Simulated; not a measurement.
# Bands by layer and vacuum level of monolayer T-PtSe2, part 3 of 4

How far below the vacuum do the levels of monolayer T-PtSe2 lie, and where along the normal do they sit?

From the literature, measured:
- Core-level shift, Se 3d shift between 1H and 1T PtSe2 (magnitude; sign not stated in text): 0.4 eV (in-situ synchrotron XPS; 1T monolayer on Pt(111) annealed at 400 C to the 1H/1T pattern; Mixed 1H/1T film with Se loss on Pt(111); new peaks assigned to 1H by analogy with MoTe2; sign of shift not stated.). “Intrinsically patterned two-dimensional materials for selective adsorption of molecules and nanoclusters”, 2020, arxiv:2004.02433.
- Band energy, conduction band minimum above the Fermi level, 1 ML: 0.24 eV (scanning tunnelling spectroscopy; MBE-grown monolayer islands on bilayer graphene; relative to Fermi level, set by substrate work function and charge transfer from graphene; average over islands). “Atomic-layer controlled THz Spintronic emission from Epitaxially grown Two dimensional PtSe2/ferromagnet heterostructures”, 2023, arxiv:2305.06895.
- Band energy, valence band maximum of the first layer, energy below the Fermi level: 1.47 eV (scanning tunnelling spectroscopy; MBE-grown first layer on HOPG; 77 K; Relative to the Fermi level, which depends on substrate and doping; not an intrinsic band energy). “Precise Layer-Dependent Electronic Structure of MBE-Grown PtSe2”, 2021, arxiv:2105.03334.

DFT, PBE, plane-wave PAW, default files, scalar-relativistic (the session's first sound run).

So far, gap on the k-mesh (eV): step 3 (relaxing the atoms) 1.66.

### 4. Bands by layer

The main run: bands along the zone's path, the projected DOS and the planar potential.

Input file input.yaml:

```yaml
crystal:
  lattice:
    - [3.7240000002, 0.0, 0.0]
    - [-1.8620000001, 3.2250786038, 0.0]
    - [0.0, 0.0, 17.531]
  atoms:
    - { symbol: Se, position: [0.3333333333, 0.6666666667, 0.5748669737] }
    - { symbol: Pt, position: [0.0, 0.0, 0.5] }
    - { symbol: Se, position: [0.6666666667, 0.3333333333, 0.4251330263] }
kpoints:
  mp_grid: { grid: [12, 12, 1] }
scf:
  occupations: { method: fermi_dirac, width: 0.02 }
  n_extra_bands: 8
hamiltonian:
  xc: pbe
  pseudopotentials: { kind: paw }
output:
  forces: true
  write_potential: true
  volumetric_format: []
  efg: { contact_densities: true }
  dos:
    projected: true
    de: 0.05
    e_range: [-30, 12]
    method: { smearing: { sigma: 0.12, scheme: gaussian } }
  eigenstates:
    kpoints:
      - [0.33333333, 0.33333333, 0.0]
      - [0.31666667, 0.31666667, 0.0]
      - [0.3, 0.3, 0.0]
      - [0.28333333, 0.28333333, 0.0]
      - [0.26666667, 0.26666667, 0.0]
      - [0.25, 0.25, 0.0]
      # [... 40 more points ...]
      - [0.36666667, 0.26666667, 0.0]
      - [0.35, 0.3, 0.0]
    e_range: [-8.0, 6.0]
    unfold:
      supercell_matrix: [[1, 0, 0], [0, 1, 0], [0, 0, 1]]
      layers:
        axis: 3
        edges: [0.199646, 0.399293, 0.413553, 0.586447, 0.600707, 0.800354]
```

Launch:

```console
dft run input.yaml --threads 2 --pin off --max-ram 4096MiB --backend cpu --events-out ev --progress --plain --runs-dir out
```

Numbers of over 12 decimals in the logs are rounded to 6 here.

The program printed:

```text
[...]
Crystal: 3 atoms, lattice volume = 210.551 Å³
Basis set: ecut = 420 eV, 4127 PW (Γ), exchange–correlation on 50×50×240 points (8 copies of the dense FFT grid, shifted against one another)
Bands: 33, of which v1, the nominal top of the filled ones, is band 25 counted from 1 (24 counted from 0)
Symmetry: 12 space group operations
[...]
k-points: 19 of 144
[...]
SCF iter   1: F=—  HF=-23462.356594 eV  |F-HF|=—  |Δ(HF+E_count)|=         —  Δρ=1.74e-3  dr2=6.78e-3  ethr=1.77e-3  ⟨swp⟩=8.2  Hψ=2966  notcnv=0  defer=1
[...]
SCF iter   7: F=-23462.356059 eV  HF=-23462.356059 eV  |F-HF|=4.24e-9  |Δ(HF+E_count)|=   4.66e-8  Δρ=1.60e-6  dr2=7.38e-9  ethr=2.00e-10  ⟨swp⟩=18.1  Hψ=4956  notcnv=0
SCF 1 converged in 7 iterations: F = -23462.356059 eV  dr2 = 7.38e-9
[...]
WARN: The output density's exchange-correlation potential varies sharply where the density is thin. Do not read a vacuum level from v_tot or v_xc, or from such a field of the output density. On a cell that repeats whose density bears no net charge and no dipole along the vacuum's axis use v_es (v_loc + v_h of the components); under efield.dipole_correction with no amplitude use v_es + v_field, which holds any externa [...]
SCF converged after 7 iterations
Free energy (F): -23462.356059 eV
[...]
Internal energy: -23462.356059 eV  (E = F + TS)
E sigma→0 (E₀):  -23462.356059 eV
Fermi energy:    0.178549 eV
[...]
--- Forces (eV/Å), atoms counted from 1 ---
  atom   1  Se    -0.00000000     0.00000000     0.10331608
  atom   2  Pt     0.00000000     0.00000000     0.00000000
  atom   3  Se    -0.00000000    -0.00000000    -0.10331608
  max |Σ_I F_I| component: 2.78e-17 eV/Å
[...]
atom   1  Se V_zz =    -9.507442   η = 0.0000   by run symmetry: allowed
            electrostatic potential = -4700.994252 V   contact ρ = 262890.176061 e/Å³
  atom   2  Pt V_zz =    +7.831139   η = 0.0000   by run symmetry: allowed
            electrostatic potential = -16100.365708 V   contact ρ = 12084548.636058 e/Å³
  atom   3  Se V_zz =    -9.507442   η = 0.0000   by run symmetry: allowed
            electrostatic potential = -4700.994252 V   contact ρ = 262890.176061 e/Å³
--- Band table (eV; the first three rows and the last of 19) ---
  k-point 0: bands = [... 21 lower, -1.7661, -1.1366, -0.5304, -0.5304, 2.4523, 2.4523, 3.9928, 4.7609, ... 4 higher]
  k-point 1: bands = [... 21 lower, -2.0157, -1.0058, -0.5774, -0.5273, 1.9580, 2.3392, 4.2476, 4.9069, ... 4 higher]
  k-point 2: bands = [... 21 lower, -2.4726, -0.7576, -0.6998, -0.6001, 1.1327, 2.1352, 4.7822, 5.1903, ... 4 higher]
  k-point 18: bands = [... 21 lower, -3.0381, -2.7665, -1.4902, -1.4902, 1.2813, 1.2813, 5.5774, 7.6312, ... 4 higher]
```

Wall time 10 s (2 threads of Arm Neoverse V1, shared host); peak memory 0.56 GiB; 20 s of CPU time.

This step gave:

* free energy: -23462.3561 eV
* Fermi energy: 0.1785 eV
* gap on the k-mesh: 1.402 eV
* zero of energy: valence-band maximum
* share of occupied states in no projected shell: 0.0089 of the occupied states in the window
* ionisation potential, upper face: 5.693 eV
* upper vacuum level less the lowest empty level (Kohn–Sham affinity): 4.309 eV
* ionisation potential, lower face: 5.693 eV
* gap on the path: 1.384 eV

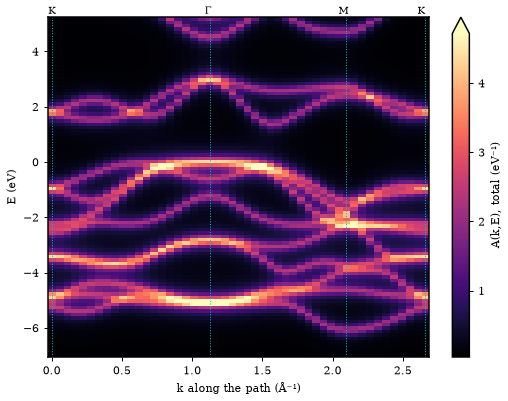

A(k,E), total over k along the path and E. Zero: valence-band maximum.

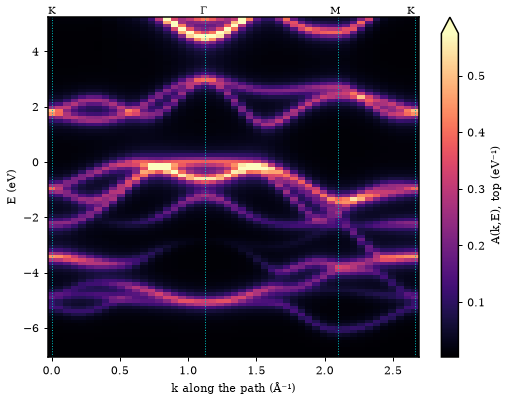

A(k,E), top over k along the path and E. Zero: valence-band maximum.

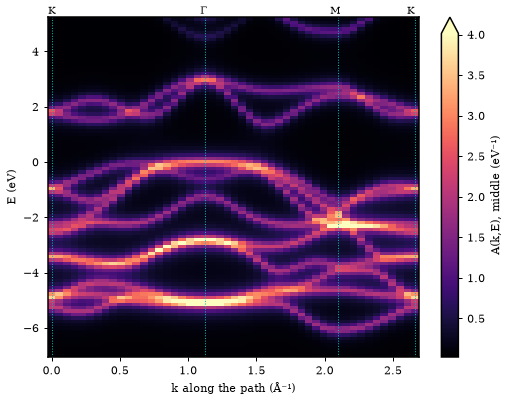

A(k,E), middle over k along the path and E. Zero: valence-band maximum.

Peaks of A(k,E) at the labelled points: for each region the eleven nearest the zero at most, each over 6 % of that point's highest, and the highest may be left out; weight and spread sum the levels within three half widths or 0.3 eV, so near peaks share levels. Peaks of the spectral function, the first 40 of 67 rows:

| point | weight on | E (eV) | A (1/eV) | weight near the peak | rms spread of levels (eV) |
| --- | --- | --- | --- | --- | --- |
| K | total | -5.23 | 2.734 | 3 | 0.184 |
| K | total | -4.85 | 4.58 | 3 | 0.184 |
| K | total | -3.43 | 4.409 | 2 | 0 |
| K | total | -2.49 | 2.818 | 2 | 0.136 |
| K | total | -2.25 | 2.792 | 2 | 0.136 |
| K | total | -0.95 | 4.315 | 2 | 0 |
| K | total | 1.81 | 4.27 | 2 | 0 |
| K | top | -5.23 | 0.129 | 0.124 | 0.191 |
| K | top | -4.85 | 0.18 | 0.124 | 0.191 |
| K | top | -3.43 | 0.445 | 0.206 | 0 |
| K | top | -2.23 | 0.239 | 0.11 | 0.058 |
| K | top | -0.95 | 0.388 | 0.18 | 0 |
| K | top | 1.81 | 0.547 | 0.256 | 0 |
| K | middle | -5.23 | 2.246 | 2.531 | 0.182 |
| K | middle | -4.85 | 3.916 | 2.531 | 0.182 |
| K | middle | -3.43 | 3.289 | 1.485 | 0 |
| K | middle | -2.49 | 2.531 | 1.615 | 0.133 |
| K | middle | -2.27 | 1.993 | 1.615 | 0.133 |
| K | middle | -0.95 | 3.358 | 1.557 | 0 |
| K | middle | 1.81 | 2.852 | 1.335 | 0 |
| Γ | total | -5.07 | 6.394 | 3 | 0 |
| Γ | total | -2.83 | 4.316 | 2 | 0 |
| Γ | total | -1.23 | 2.354 | 1 | 0 |
| Γ | total | -0.61 | 2.516 | 1 | 0 |
| Γ | total | -0.01 | 4.414 | 2 | 0 |
| Γ | total | 2.99 | 4.301 | 2 | 0 |
| Γ | total | 4.53 | 2.314 | 1 | 0 |
| Γ | top | -5.07 | 0.36 | 0.169 | 0 |
| Γ | top | -1.23 | 0.267 | 0.109 | 0 |
| Γ | top | -0.61 | 0.546 | 0.241 | 0 |
| Γ | top | -0.01 | 0.383 | 0.164 | 0 |
| Γ | top | 2.99 | 0.411 | 0.188 | 0 |
| Γ | top | 4.53 | 0.684 | 0.307 | 0 |
| Γ | middle | -5.07 | 5.383 | 2.526 | 0 |
| Γ | middle | -2.83 | 4.24 | 1.974 | 0 |
| Γ | middle | -1.23 | 1.708 | 0.736 | 0 |
| Γ | middle | -0.61 | 1.29 | 0.475 | 0 |
| Γ | middle | 0.01 | 3.043 | 1.39 | 0 |
| Γ | middle | 2.99 | 2.917 | 1.364 | 0 |
| Γ | middle | 4.53 | 0.624 | 0.257 | 0 |

The DOS has structure finer than the step of the table below, so its rows give means over 2 eV, whole bins alone (the curve runs from -15.8 to 7.33 eV). Peaks (eV: height): total -12.3: 7.92, -4.8: 7.12, -3.6: 6.33, -2.2: 7.66; Pt 5d -4.8: 4.03, -3.6: 3.32, -3.1: 2.20, -2.3: 5.40; Se 4p -4.8: 2.88, -3.6: 2.66, -0.3: 3.46, 2.3: 2.94; Se 4s -12.3: 7.20; Pt 6s 5.0: 0.461, 5.5: 0.568, 5.9: 0.655, 6.3: 0.565.

* holds the states left over by the projection beside any projected weight of its own. The DOS by E, zero at the valence-band maximum; means over each step; values in states/eV/cell:

```
E (eV)  total    Pt 5d   Se 4p    Se 4s    Pt 6s   Pt 6p*
   -14  0.414  0.00397  0.0165    0.299   0.0936   6.3e-4
   -12   1.59    0.119  0.0221     1.40   0.0360  0.00287
   -10      0        0       0        0        0        0
    -8      0        0       0        0        0        0
    -6   1.03    0.387   0.493   0.0266    0.110   0.0102
    -4   3.64     1.97    1.46    0.102   0.0731   0.0364
    -2   2.70     1.50    1.04   0.0527   0.0725   0.0364
     0   1.64    0.371    1.23  0.00528  0.00184   0.0289
     2   1.99    0.590    1.29   0.0468  0.00240   0.0560
     4  0.212  0.00645  0.0515  0.00749   0.0699   0.0769
     6   2.30   0.0135   0.229   0.0322    0.344     1.68
```

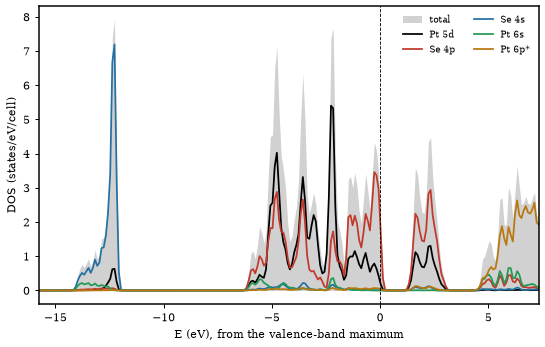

DOS against E.

This run's widths, added to any smearing of the DOS itself: Gaussian 0.35 eV, Lorentzian 0.2 eV. The intensity by binding energy, zero at the valence-band maximum; values in % of the maximum within 13 eV:

| binding energy (eV) | 40.8 eV | 100 eV | 1486.7 eV | 5414.7 eV |
| --- | --- | --- | --- | --- |
| 0 | 14.7 | 21.2 | 26.5 | 22.9 |
| 2 | 71.6 | 73.4 | 73.1 | 74.0 |
| 4 | 47.1 | 50.2 | 51.6 | 51.2 |
| 6 | 9.44 | 11.3 | 12.6 | 12.6 |
| 8 | 0.599 | 0.718 | 0.745 | 0.787 |
| 10 | 0.312 | 0.570 | 0.590 | 0.742 |
| 12 | 5.49 | 24.1 | 24.8 | 36.7 |
| 14 | 0.550 | 4.48 | 4.86 | 7.62 |

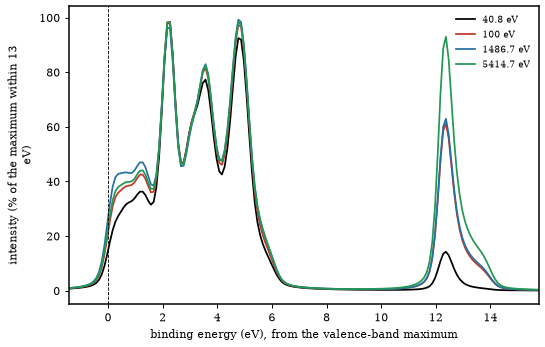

Intensity against binding energy.

Maxima picked by a test of local sharpness, so broad peaks and shoulders can be missing; peaks within 0.45 eV of a curve's cut are left out. Valence peaks, by row:

```csv
photon energy (eV),binding energy (eV),height (% of the maximum within 13 eV),main shell,its share (%)
40.8,12.34,14.35,Pt 5d,77.62
40.8,4.794,93.34,Pt 5d,96.22
40.8,3.544,77.62,Pt 5d,96.31
40.8,2.244,100,Pt 5d,98.19
40.8,1.244,36.45,Pt 5d,91.38
100,12.34,61.75,Se 4s,82.45
100,4.794,98.2,Pt 5d,86.14
100,3.544,81.87,Pt 5d,86.01
100,2.194,100,Pt 5d,92.1
100,1.244,42.72,Pt 5d,73.45
1487,12.34,63.43,Se 4s,83.64
1487,4.794,100,Pt 5d,78.94
1487,3.544,83.1,Pt 5d,79.08
1487,2.194,97.99,Pt 5d,87.71
1487,1.244,47.22,Pt 5d,62
5415,12.34,93.71,Se 4s,88.46
5415,4.794,99.15,Pt 5d,82.32
5415,3.544,82.77,Pt 5d,82.08
5415,2.194,100,Pt 5d,88.86
5415,1.244,44.25,Pt 5d,68.42
```

From the valence-band maximum. Table of planar mean, electrostatic potential by z:

```
z (Å)  planar mean, electrostatic potential (eV)
    0                                       5.69
    2                                       5.69
    4                                       5.69
    6                                       5.07
    8                                      -6.37
   10                                      -3.14
   12                                       5.53
   14                                       5.69
   16                                       5.69
```

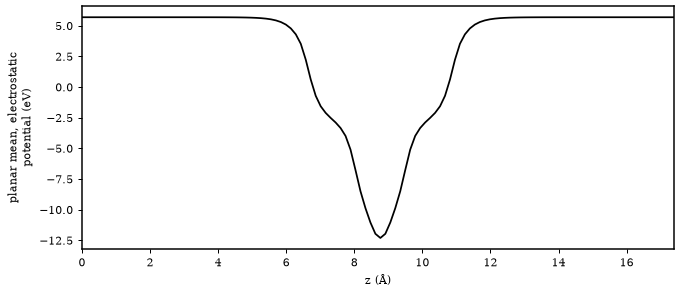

Planar mean, electrostatic potential, plotted against z.

Shapes are the site's partial DOS without matrix elements, which overweights lines from ligand s bands. Table of intensity by emission energy less the core level's binding energy, zero at the valence-band maximum; read off at these points; values in % of the unpolarised maximum:

| emission energy less the core level's binding energy (eV) | Se K-beta valence | Se K-beta valence, E along x | Se K-beta valence, E along y | Se K-beta valence, E along z | Se L3-N1 | Pt L-beta5 |
| --- | --- | --- | --- | --- | --- | --- |
| -15.0 | 2.65 | 2.48 | 2.48 | 2.98 | 8.26 | 8.08 |
| -14.0 | 3.66 | 3.32 | 3.32 | 4.35 | 27.5 | 10.1 |
| -13.0 | 4.72 | 4.30 | 4.30 | 5.56 | 76.6 | 12.3 |
| -12.0 | 5.09 | 4.84 | 4.84 | 5.58 | 79.7 | 14.5 |
| -11.0 | 5.55 | 5.56 | 5.56 | 5.52 | 18.7 | 16.7 |
| -10.0 | 6.95 | 7.19 | 7.19 | 6.49 | 6.40 | 20.0 |
| -9.0 | 9.71 | 10.2 | 10.2 | 8.62 | 3.32 | 25.5 |
| -8.0 | 15.1 | 16.3 | 16.3 | 12.7 | 2.18 | 34.2 |
| -7.0 | 26.9 | 29.8 | 29.8 | 21.3 | 1.89 | 47.6 |
| -6.0 | 52.0 | 58.0 | 58.0 | 40.1 | 2.94 | 65.6 |
| -5.0 | 82.0 | 88.2 | 88.2 | 69.7 | 5.55 | 84.4 |
| -4.4 | 90.0 | 93.5 | 93.5 | 83.1 | 6.27 | 93.1 |
| -4.0 | 90.5 | 91.9 | 91.9 | 87.6 | 6.16 | 97.1 |
| -3.0 | 84.9 | 84.5 | 84.5 | 85.8 | 4.81 | 99.6 |
| -2.0 | 90.1 | 85.6 | 85.6 | 99.1 | 4.17 | 91.7 |
| -1.0 | 100.0 | 87.7 | 87.7 | 124 | 2.34 | 76.0 |
| -0.9 | 99.8 | 87.2 | 87.2 | 125 | 2.16 | 74.2 |
| 0.0 | 80.9 | 69.8 | 69.8 | 103 | 1.01 | 57.9 |
| 1.0 | 42.8 | 37.5 | 37.5 | 53.3 | 0.517 | 41.9 |

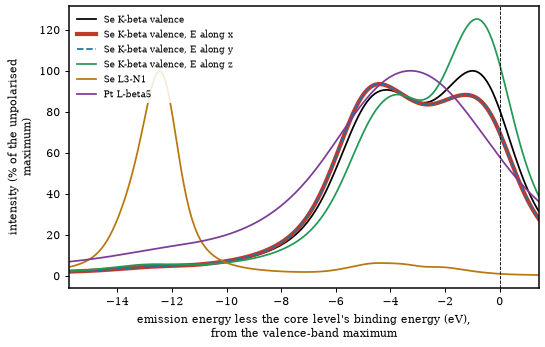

Intensity, plotted against emission energy less the core level's binding energy.

Shapes are the site's partial DOS without matrix elements, which overweights lines from ligand s bands. Emission peaks, by row:

| line | energy (eV) | height (%) |
| --- | --- | --- |
| Se K-beta valence | -4.144 | 90.69 |
| Se K-beta valence | -0.9942 | 100 |
| Se K-beta valence, E along x | -4.394 | 93.53 |
| Se K-beta valence, E along x | -1.244 | 88.27 |
| Se K-beta valence, E along y | -4.394 | 93.53 |
| Se K-beta valence, E along y | -1.244 | 88.27 |
| Se K-beta valence, E along z | -3.744 | 88.43 |
| Se K-beta valence, E along z | -0.8442 | 125.3 |
| Se L3-N1 | -12.44 | 100 |
| Pt L-beta5 | -3.244 | 100 |

Recipe: projected DOS times atomic cross section and asymmetry factor (unpolarised light, 54.7° from the beam), occupied states only, Fermi edge at 300 K, a Lorentzian width of 0.2 eV growing by 0 eV per eV of binding energy, and a resolution of 0.35 eV. Each atom is damped by exp[−depth/(λ cos θ)], θ = 0° from the normal, λ from the universal curve. Curves are cut 10 eV under the photon energy, above any shell that the free atom's threshold puts out of reach, or at the lower edge of the window: 15.8 eV at 40.8 eV, 15.8 eV at 100 eV, 15.8 eV at 1486.7 eV and 15.8 eV at 5414.7 eV. A star in tables and legends marks shells that hold the states left over by the projection (0.9 % of the filled ones), a stand-in for orbitals that the files don't project on. Matrix elements of the solid and inelastic losses aren't modelled, nor non-dipole terms, which matter above 3 keV.

Share of each shell in the spectrum's area (%), by photon energy:

| shell | 40.8 eV | 100 eV | 1486.7 eV | 5414.7 eV |
| --- | --- | --- | --- | --- |
| Se 4s | 1.0 | 13.9 | 13.9 | 20.5 |
| Se 4p | 4.5 | 13.0 | 20.0 | 14.0 |
| Pt 6s | 0.0 | 0.4 | 0.7 | 1.5 |
| Pt 5d | 94.4 | 72.8 | 65.3 | 63.8 |

Cross sections used, in Mb an electron:

| shell | 40.8 eV | 100 eV | 1486.7 eV | 5414.7 eV |
| --- | --- | --- | --- | --- |
| Se 4s | 0.075 | 0.065 | 0.0011 | 8.1e-5 |
| Se 4p | 0.14 | 0.027 | 6.9e-4 | 2.4e-5 |
| Pt 6s | 0.012 | 0.0087 | 2.6e-4 | 2.9e-5 |
| Pt 5d | 3.1 | 0.15 | 0.0022 | 1.1e-4 |

Regions along c: top from 10.5 to 14.0 Å, middle from 7.2 to 10.3 Å.

States with weight above 0.08 nearest the zero at K of the zone, within the window kept, -6.1 to 5.2 eV (levels that the program groups as degenerate share a row):

```
E (eV)  weight, total  weight, top  weight, middle
 -5.25           1.00         0.05            0.81
 -4.86           2.00         0.07            1.72
 -3.43           2.00         0.21            1.49
 -2.51           1.00         0.01            0.98
 -2.24           1.00         0.10            0.64
 -0.96           2.00         0.18            1.56
  1.81           2.00         0.26            1.33
```

States with weight above 0.08 nearest the zero at Γ of the zone, within the window kept, -6.1 to 5.2 eV (levels that the program groups as degenerate share a row):

```
E (eV)  weight, total  weight, top  weight, middle
 -5.08           1.00         0.14            0.64
 -5.08           2.00         0.03            1.89
 -2.84           2.00         0.01            1.97
 -1.24           1.00         0.11            0.74
 -0.61           1.00         0.24            0.47
  0.00           2.00         0.16            1.39
  2.98           2.00         0.19            1.36
  4.52           1.00         0.31            0.26
```

States with weight above 0.08 nearest the zero at M of the zone, within the window kept, -6.1 to 5.2 eV (levels that the program groups as degenerate share a row):

```csv
E (eV),"weight, total","weight, top","weight, middle"
-4.63,1.00,0.02,0.92
-3.93,1.00,0.09,0.77
-3.76,1.00,0.12,0.65
-2.29,1.00,0.00,1.00
-2.29,1.00,0.04,0.89
-1.94,1.00,0.04,0.89
-1.81,1.00,0.06,0.76
-1.41,1.00,0.21,0.48
2.42,1.00,0.13,0.71
2.73,1.00,0.10,0.67
```

The largest force component on a free atom is 0.103 eV/Å. The relaxation held a dispersion term that this run leaves out, so the two needn't agree; the term doesn't enter the levels.

[end of part 3 of 4]

[Logs are printed without paths, hosts, clocks, repeated set-up lines and the standing remarks that a program may print on its own settings, such as how far it seeks lower states.]

[Hosts, paths, dates, database ids (printed as entryN), source tags and the programs' standing remarks are cut or masked in the printed files.]

[Maps of the electrostatic potential energy from the program leave out the sawtooth potential of an applied field or a dipole correction, so their vacuum need not be flat; work functions include it.]
